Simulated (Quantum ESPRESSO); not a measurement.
# Ca: a phonon dispersion with imaginary modes

Ca (space group Pm3̄m, No. 221); a = 3.450 Å. The phonons were computed with PBEsol in Quantum ESPRESSO by density-functional perturbation theory on 4 × 4 × 4 wavevectors (a plane-wave cutoff of 544 eV and 12 × 12 × 12 k-points), at the computed lattice constants.

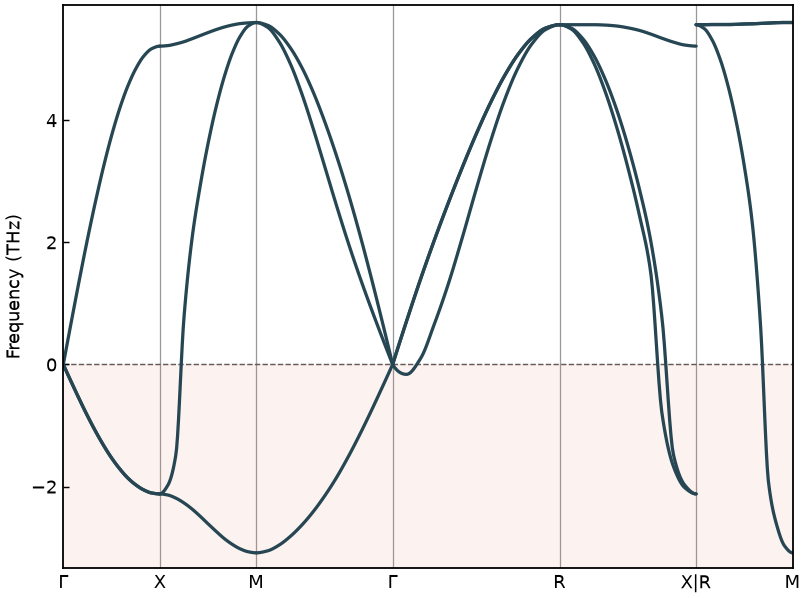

Imaginary frequencies are drawn below zero, as usual. Two branches dip below zero; the softest mode has 3.08i THz, at M. In the harmonic approximation the energy therefore falls when the atoms are displaced along that mode, so this structure of Ca isn't a minimum of the energy with PBEsol. Interpolated over the whole Brillouin zone, roughly 24 % of the modes are imaginary. Vibrations at finite temperature, which this calculation leaves out, can still hold such a structure together.

This is not the usual form of Ca, which has the space group Fm3̄m.

Wall times in the study that this comes from, which may hold more runs than are used here (PBEsol, Ca, 1 atom, k-mesh 12×12×12, cutoff 40 Ry), on shared hosts:

| program | run | q-mesh | hardware | wall time |
| --- | --- | --- | --- | --- |
| Quantum ESPRESSO's pw.x | SCF | – | 4 MPI ranks of Arm Neoverse V2 | 4.2 s |
| Quantum ESPRESSO's ph.x | phonons by linear response | 4×4×4 | 4 MPI ranks of Arm Neoverse V2 | 14 min |
| Quantum ESPRESSO's matdyn.x | phonon dispersion | 4×4×4 | 1 thread of Arm Neoverse V2 | 0.47 s |

Each time is that of one step. Some steps read the files of earlier runs, which need not all be listed here.

[This study's Quantum ESPRESSO runs used version 7.5.]
